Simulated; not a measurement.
# CHSi₂ (sextet): correlated methods under varied settings

Aim: run CHSi₂ (sextet) at one geometry under a spread of methods and options, and see what each costs and gives.

Program: an electronic-structure code, Gaussian basis. Level of theory: the settings change from run to run. These are calculated values, not measurements.

20 further runs of the same task are left out: 8 that didn't finish, 12 set aside as unsound or not needed. Runs told in other sessions of the task aren't counted.

## Step 1: What is computed

The geometry is a PBE0/def2-TZVP stationary point (not a proven minimum) of the parent state, kept for this charge and spin.

4 atoms, charge 0, spin multiplicity 6.

Atoms are counted from 1 here; the program's logs count them from 0.

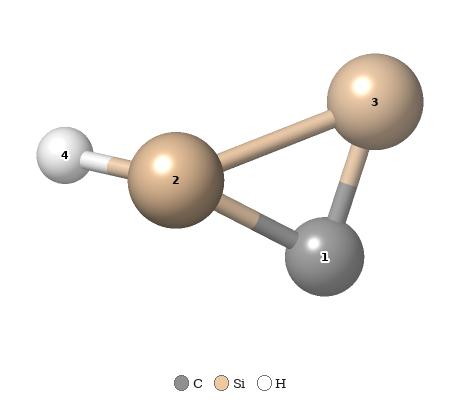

The structure; carbon grey, silicon light orange, hydrogen white; atoms are numbered from 1 in the order of the file.

## Step 2: BCCD(T) on UHF/STO-3G

in.yaml

```yaml
crystal:
  periodic: [false, false, false]
  atoms:
    - {symbol: C, position_ang: [-0.061244, -1.147988, -0.219952]}
    - {symbol: Si, position_ang: [0.099301, 0.160438, 1.164819]}
    - {symbol: Si, position_ang: [-0.033008, 0.314343, -1.142833]}
    - {symbol: H, position_ang: [-1.117401, 0.450106, 2.008353]}
basis:
  gaussian: {orbitals: STO-3G}
magnetization: {spin_polarized: true, initial_magnetization: 5}
correlation: {method: bccd_t, electrons: outside_noble_gas}
scf: {lower_state_search: full}
```

Command:

```bash
> dft run in.yaml --threads 1 --pin off --events-out ev --progress --plain --max-ram 2393MiB
```

The log of the run:

```text
Functional definition: HF
  name "HF"
  cite "Fock, Z. Phys. 61, 126 (1930) doi:10.1007/BF01340294"
  parent pbe
  exchange = exact_x
  correlation = 0
270 factors; integrals over basis functions are off by at most 2.2e-5 eV
mean field evaluation 1: about -16566.3508 eV, gradient 9.0e0 eV
mean field evaluation 2: about -16566.3935 eV, gradient 9.0e0 eV
mean field evaluation 4: about -16567.7637 eV, gradient 2.1e0 eV
mean field evaluation 8: about -16567.9606 eV, gradient 1.1e-2 eV
mean field evaluation 16: about -16567.7262 eV, gradient 2.1e0 eV
mean field evaluation 32: about -16556.2559 eV, gradient 2.0e1 eV
mean field evaluation 64: about -16507.2499 eV, gradient 6.9e1 eV
mean field evaluation 96: about -16566.5474 eV, gradient 3.1e0 eV
mean field evaluation 128: about -16546.9633 eV, gradient 2.0e1 eV
mean field evaluation 160: about -16563.9702 eV, gradient 6.4e0 eV
mean field evaluation 192: about -16564.9416 eV, gradient 6.5e-1 eV
mean field -16567.95977640 eV, -608.8612916161 hartree, gradient 2.1e-6 eV, S^2 8.777841; 8 other end points of the search recorded, 0 dependent functions left out
determinant -16567.95977640 eV, -608.8612916161 hartree, with singles and doubles -16570.70615623 eV, -608.9622192132 hartree
determinant -16564.92984672 eV, -608.7499437541 hartree, with singles and doubles -16567.72164761 eV, -608.8525405445 hartree
11 core orbitals not correlated: weight in the atoms' cores, before any rotation towards them, 0.999 or more for the frozen orbitals, at most 0.000 for the correlated occupied ones
reference -16567.95977640 eV, -608.8612916161 hartree; 9, 4 occupied and 4, 9 virtual orbitals, 270 factors
second order -1.87268129 eV of doubles, -0.00000000 eV of singles
cycle   1  -2.74643374 eV  change   -5.4e-5 eV  update   8.9e-3
cycle   2  -2.74124116 eV  change    5.2e-3 eV  update   4.4e-3
cycle   3  -2.73926979 eV  change    2.0e-3 eV  update   2.6e-3
cycle   4  -2.74028871 eV  change   -1.0e-3 eV  update   1.2e-3
cycle   5  -2.74076249 eV  change   -4.7e-4 eV  update   4.4e-4
cycle   6  -2.74083403 eV  change   -7.2e-5 eV  update   1.9e-4
cycle   7  -2.74083692 eV  change   -2.9e-6 eV  update   9.4e-5
cycle   8  -2.74080612 eV  change    3.1e-5 eV  update   4.2e-5
cycle   9  -2.74079177 eV  change    1.4e-5 eV  update   1.8e-5
cycle  10  -2.74078747 eV  change    4.3e-6 eV  update   7.2e-6
perturbative correction -0.07544129 eV, -0.0027724162 hartree
Total energy: -16570.77600515 eV, -608.9647861138 hartree
```

Wall time 0.66 s (1 thread of Arm Neoverse V1, shared host).

From the report: ⟨S²⟩ of the determinant 8.778 (pure sextet: 8.75); correlation -2.8162 eV; largest double amplitude 0.09.

## Step 3: CCSD(T) on ROHF/6-31G*

in.yaml

```yaml
crystal:
  periodic: [false, false, false]
  atoms:
    - {symbol: C, position_ang: [-0.061244, -1.147988, -0.219952]}
    - {symbol: Si, position_ang: [0.099301, 0.160438, 1.164819]}
    - {symbol: Si, position_ang: [-0.033008, 0.314343, -1.142833]}
    - {symbol: H, position_ang: [-1.117401, 0.450106, 2.008353]}
basis:
  gaussian: {orbitals: "6-31G*"}
magnetization: {spin_polarized: false, initial_magnetization: 5}
correlation: {method: ccsd_t, electrons: outside_noble_gas}
accuracy: high
scf: {lower_state_search: light}
output: {forces: true}
```

Launched as before.

The log of the run:

```text
Functional definition: HF
  name "HF"
  cite "Fock, Z. Phys. 61, 126 (1930) doi:10.1007/BF01340294"
  parent pbe
  exchange = exact_x
  correlation = 0
1138 factors; integrals over basis functions are off by at most 3.9e-9 eV
mean field evaluation 1: about -16760.3623 eV, gradient 1.2e1 eV
mean field evaluation 2: about -16760.4372 eV, gradient 1.2e1 eV
mean field evaluation 4: about -16761.9338 eV, gradient 3.5e0 eV
mean field evaluation 8: about -16762.1370 eV, gradient 8.6e-1 eV
mean field evaluation 16: about -16762.1702 eV, gradient 1.3e-4 eV
mean field evaluation 32: about -16758.4259 eV, gradient 1.0e1 eV
mean field evaluation 64: about -16759.4603 eV, gradient 5.4e-1 eV
mean field evaluation 96: about -16759.4725 eV, gradient 5.5e-3 eV
mean field -16762.17022469 eV, -615.9983939502 hartree, gradient 3.0e-8 eV, S^2 8.750000; 1 other end points of the search recorded, 0 dependent functions left out
determinant -16762.17022469 eV, -615.9983939502 hartree, with singles and doubles -16768.90599431 eV, -616.2459289181 hartree
determinant -16760.10566038 eV, -615.9225226113 hartree, with singles and doubles -16767.02871338 eV, -616.1769401166 hartree
11 core orbitals not correlated: weight in the atoms' cores, before any rotation towards them, 1.000 or more for the frozen orbitals, at most 0.000 for the correlated occupied ones
reference -16762.17022469 eV, -615.9983939502 hartree; 9, 4 occupied and 35, 40 virtual orbitals, 1138 factors
second order -5.59804179 eV of doubles, -0.14880917 eV of singles
cycle   1  -6.73563139 eV  change    1.4e-4 eV  update   2.3e-3
cycle   2  -6.73636140 eV  change   -7.3e-4 eV  update   1.8e-3
cycle   3  -6.73606547 eV  change    3.0e-4 eV  update   9.0e-4
cycle   4  -6.73634821 eV  change   -2.8e-4 eV  update   4.8e-4
cycle   5  -6.73708746 eV  change   -7.4e-4 eV  update   1.9e-4
cycle   6  -6.73727202 eV  change   -1.8e-4 eV  update   1.1e-4
cycle   7  -6.73712371 eV  change    1.5e-4 eV  update   6.6e-5
cycle   8  -6.73709944 eV  change    2.4e-5 eV  update   2.5e-5
cycle   9  -6.73709745 eV  change    2.0e-6 eV  update   1.2e-5
cycle  10  -6.73709880 eV  change   -1.3e-6 eV  update   3.6e-6
cycle  11  -6.73709738 eV  change    1.4e-6 eV  update   1.8e-6
cycle  12  -6.73709680 eV  change    5.8e-7 eV  update   8.2e-7
cycle  13  -6.73709693 eV  change   -1.2e-7 eV  update   4.1e-7
cycle  14  -6.73709718 eV  change   -2.6e-7 eV  update   2.0e-7
cycle  15  -6.73709722 eV  change   -3.4e-8 eV  update   9.6e-8
cycle  16  -6.73709724 eV  change   -1.9e-8 eV  update   5.1e-8
cycle  17  -6.73709723 eV  change    6.9e-9 eV  update   3.5e-8
cycle  18  -6.73709733 eV  change   -9.8e-8 eV  update   1.1e-7
cycle  19  -6.73709734 eV  change   -7.9e-9 eV  update   4.2e-8
cycle  20  -6.73709734 eV  change   6.1e-10 eV  update   1.8e-8
cycle  21  -6.73709733 eV  change    2.5e-9 eV  update   8.8e-9
cycle  22  -6.73709733 eV  change  -2.3e-12 eV  update   4.1e-9
cycle  23  -6.73709734 eV  change   -1.0e-9 eV  update   1.9e-9
cycle  24  -6.73709734 eV  change  -8.0e-11 eV  update  9.3e-10
perturbative correction -0.31334872 eV, -0.0115153530 hartree
the calculation of the forces begins
Total energy: -16769.22067074 eV, -616.2574930637 hartree
Atom 0 at    -0.061244    -1.147988    -0.219952 Å, force    -0.280303    -4.935706     2.363926 eV/Å
Atom 1 at     0.099301     0.160438     1.164819 Å, force     0.459991     0.522222     1.193302 eV/Å
Atom 2 at    -0.033008     0.314343    -1.142833 Å, force    -0.015216     4.513366    -3.378885 eV/Å
Atom 3 at    -1.117401     0.450106     2.008353 Å, force    -0.164472    -0.099882    -0.178343 eV/Å
Dipole moment:     0.023218     0.106735     0.179675 e Å
```

It took 25 s on 1 thread of Arm Neoverse V1, shared host; peak memory 0.32 GiB.

From the report: correlation -7.0504 eV; T1 0.037; largest double amplitude 0.05.

## Step 4: MRCISD+Q(9,7)/STO-3G

Edit in.yaml of step 3 so:

```diff
@@ -8,7 +8,5 @@
 basis:
-  gaussian: {orbitals: "6-31G*"}
+  gaussian: {orbitals: STO-3G}
 magnetization: {spin_polarized: false, initial_magnetization: 5}
-correlation: {method: ccsd_t, electrons: outside_noble_gas}
+correlation: {method: fic_mrcisd_q, electrons: all, active_space: {window: {electrons: 9, orbitals: 7}}}
 accuracy: high
-scf: {lower_state_search: light}
-output: {forces: true}
```

Launched as before.

The log of the run:

```text
Functional definition: HF
  name "HF"
  cite "Fock, Z. Phys. 61, 126 (1930) doi:10.1007/BF01340294"
  parent pbe
  exchange = exact_x
  correlation = 0
451 factors; integrals over basis functions are off by at most 9.8e-9 eV
mean field evaluation 1: about -16566.3196 eV, gradient 9.4e0 eV
mean field evaluation 2: about -16566.3757 eV, gradient 9.4e0 eV
mean field evaluation 4: about -16567.6609 eV, gradient 1.9e0 eV
mean field evaluation 8: about -16567.7957 eV, gradient 9.4e-4 eV
mean field -16567.79480108 eV, -608.8552288851 hartree, gradient 7.9e-8 eV, S^2 8.750000; 0 other end points of the search recorded, 0 dependent functions left out
reference -16567.79480108 eV, -608.8552288851 hartree; 20, 15 occupied and 4, 9 virtual orbitals, 451 factors
state -16567.90109175 eV, -608.8591349950 hartree
contracted CI cycle   1: correlation 0.00000000 eV, 0.0000000000 hartree, residual 1.11e1 eV
contracted CI cycle   2: correlation -2.59921651 eV, -0.0955194451 hartree, residual 2.85e0 eV
contracted CI cycle   3: correlation -2.77022326 eV, -0.1018038271 hartree, residual 7.07e-1 eV
contracted CI cycle   4: correlation -2.78156312 eV, -0.1022205593 hartree, residual 1.96e-1 eV
contracted CI cycle   5: correlation -2.78256384 eV, -0.1022573350 hartree, residual 6.62e-2 eV
contracted CI cycle   6: correlation -2.78269234 eV, -0.1022620573 hartree, residual 2.57e-2 eV
contracted CI cycle   7: correlation -2.78271265 eV, -0.1022628039 hartree, residual 1.12e-2 eV
contracted CI cycle   8: correlation -2.78271653 eV, -0.1022629463 hartree, residual 5.11e-3 eV
contracted CI cycle   9: correlation -2.78271726 eV, -0.1022629731 hartree, residual 2.16e-3 eV
contracted CI cycle  10: correlation -2.78271739 eV, -0.1022629778 hartree, residual 8.46e-4 eV
contracted CI cycle  11: correlation -2.78271741 eV, -0.1022629785 hartree, residual 3.13e-4 eV
contracted CI cycle  12: correlation -2.78271741 eV, -0.1022629786 hartree, residual 1.10e-4 eV
contracted CI cycle  13: correlation -2.78271741 eV, -0.1022629786 hartree, residual 3.38e-5 eV
contracted CI cycle  14: correlation -2.78271741 eV, -0.1022629786 hartree, residual 1.04e-5 eV
state -16567.90109175 eV, -608.8591349950 hartree; corrected -16570.94925707 eV, -608.9711530045 hartree
Total energy: -16570.94925707 eV, -608.9711530045 hartree
```

Run time: 1.6 s. Hardware: 1 thread of Arm Neoverse V1, shared host.

From the report: 21 determinants; active occupations 1.99, 1.99, 1.01, 1.01, 1.00, 1.00, 1.00.

## Step 5: CCSD(T) on UHF/cc-pVDZ

in.yaml

```yaml
crystal:
  periodic: [false, false, false]
  atoms:
    - {symbol: C, position_ang: [-0.061244, -1.147988, -0.219952]}
    - {symbol: Si, position_ang: [0.099301, 0.160438, 1.164819]}
    - {symbol: Si, position_ang: [-0.033008, 0.314343, -1.142833]}
    - {symbol: H, position_ang: [-1.117401, 0.450106, 2.008353]}
basis:
  gaussian: {orbitals: cc-pVDZ, point_charges: [{charge: -1.00, position_ang: [3.870, -0.579, 0.561]}]}
magnetization: {spin_polarized: true, initial_magnetization: 5}
correlation: {method: ccsd_t, electrons: outside_noble_gas}
```

Launched as before.

The log of the run:

```text
Functional definition: HF
  name "HF"
  cite "Fock, Z. Phys. 61, 126 (1930) doi:10.1007/BF01340294"
  parent pbe
  exchange = exact_x
  correlation = 0
545 factors; integrals over basis functions are off by at most 1.1e-3 eV
mean field evaluation 1: about -16761.7484 eV, gradient 1.1e1 eV
mean field evaluation 2: about -16761.7563 eV, gradient 1.1e1 eV
mean field evaluation 4: about -16763.3390 eV, gradient 2.7e0 eV
mean field evaluation 8: about -16763.6027 eV, gradient 1.9e-1 eV
mean field evaluation 16: about -16763.3318 eV, gradient 2.7e0 eV
mean field evaluation 32: about -16761.6179 eV, gradient 3.3e-2 eV
mean field evaluation 64: about -16761.6096 eV, gradient 3.5e-2 eV
mean field -16763.60442124 eV, -616.0510997014 hartree, gradient 9.5e-6 eV, S^2 8.785838; 1 other end points of the search recorded, 0 dependent functions left out
determinant -16763.60442124 eV, -616.0510997014 hartree, with singles and doubles -16770.54577961 eV, -616.3061899164 hartree
determinant -16761.61805547 eV, -615.9781021058 hartree, with singles and doubles -16768.70788231 eV, -616.2386484365 hartree
11 core orbitals not correlated: weight in the atoms' cores, before any rotation towards them, 1.000 or more for the frozen orbitals, at most 0.000 for the correlated occupied ones
reference -16763.60442124 eV, -616.0510997014 hartree; 9, 4 occupied and 35, 40 virtual orbitals, 545 factors
second order -5.82312847 eV of doubles, -0.00000000 eV of singles
cycle   1  -6.94136713 eV  change   -8.8e-6 eV  update   2.6e-3
cycle   2  -6.94260162 eV  change   -1.2e-3 eV  update   2.0e-3
cycle   3  -6.94251533 eV  change    8.6e-5 eV  update   1.0e-3
cycle   4  -6.94276317 eV  change   -2.5e-4 eV  update   4.9e-4
cycle   5  -6.94345024 eV  change   -6.9e-4 eV  update   1.9e-4
cycle   6  -6.94368131 eV  change   -2.3e-4 eV  update   1.1e-4
cycle   7  -6.94353749 eV  change    1.4e-4 eV  update   6.6e-5
cycle   8  -6.94349793 eV  change    4.0e-5 eV  update   2.6e-5
cycle   9  -6.94350194 eV  change   -4.0e-6 eV  update   1.3e-5
perturbative correction -0.31341571 eV, -0.0115178149 hartree
Total energy: -16770.86133889 eV, -616.3177865062 hartree
```

It took 3.9 s on 1 thread of Arm Neoverse V1, shared host.

From the report: ⟨S²⟩ of the determinant 8.786 (pure sextet: 8.75); correlation -7.2569 eV; T1 0.033; largest double amplitude 0.04.

## Step 6: FCI/STO-3G

in.yaml

```yaml
crystal:
  periodic: [false, false, false]
  atoms:
    - {symbol: C, position_ang: [-0.061244, -1.147988, -0.219952]}
    - {symbol: Si, position_ang: [0.099301, 0.160438, 1.164819]}
    - {symbol: Si, position_ang: [-0.033008, 0.314343, -1.142833]}
    - {symbol: H, position_ang: [-1.117401, 0.450106, 2.008353]}
basis:
  gaussian: {orbitals: STO-3G, point_charges: [{charge: -1.00, position_ang: [3.200, -0.875, 0.696]}]}
magnetization: {spin_polarized: false, initial_magnetization: 5}
correlation: {method: fci, electrons: valence}
```

Same command.

The log of the run:

```text
Functional definition: HF
  name "HF"
  cite "Fock, Z. Phys. 61, 126 (1930) doi:10.1007/BF01340294"
  parent pbe
  exchange = exact_x
  correlation = 0
437 factors; integrals over basis functions are off by at most 2.7e-8 eV
mean field evaluation 1: about -16566.4430 eV, gradient 9.9e0 eV
mean field evaluation 2: about -16566.4862 eV, gradient 9.9e0 eV
mean field evaluation 4: about -16567.8819 eV, gradient 1.9e0 eV
mean field evaluation 8: about -16568.0167 eV, gradient 3.6e-3 eV
mean field -16568.01581977 eV, -608.8633511722 hartree, gradient 1.9e-6 eV, S^2 8.750000; 0 other end points of the search recorded, 0 dependent functions left out
mean field evaluation 16: about -16567.7101 eV, gradient 4.0e0 eV
11 core orbitals not correlated: weight in the atoms' cores, before any rotation towards them, 1.000 or more for the frozen orbitals, at most 0.000 for the correlated occupied ones
reference -16568.01581977 eV, -608.8633511722 hartree; 9, 4 occupied and 4, 9 virtual orbitals, 437 factors
state -16570.99258219 eV, -608.9727451733 hartree
Total energy: -16570.99258219 eV, -608.9727451733 hartree
```

Wall time 4 s (1 thread of Arm Neoverse V1, shared host).

From the report: 511,225 determinants.

## Step 7: The runs in one table

```
                                         level         correlated  functions  energy (eV)    time
                         BCCD(T) on UHF/STO-3G  outside noble gas         24  -16570.7760  0.66 s
                        CCSD(T) on ROHF/6-31G*  outside noble gas         55  -16769.2207    25 s
                          MRCISD+Q(9,7)/STO-3G                all         24  -16570.9493   1.6 s
CCSD(T) on UHF/cc-pVDZ (beside a point charge)  outside noble gas         55  -16770.8613   3.9 s
            FCI/STO-3G (beside a point charge)            valence         24  -16570.9926     4 s
```

## Step 8: What came out

| quantity | value |
| --- | --- |
| runs | 5 |
| quickest | BCCD(T) on UHF/STO-3G, 0.66 s |
| slowest | CCSD(T) on ROHF/6-31G*, 25 s |

**Reading.** Total energies in different bases, with other cores or another treatment of relativity can't be set against each other. CCSD(T) on ROHF/6-31G* took 38 times as long as BCCD(T) on UHF/STO-3G; the jobs differ in more than the method.
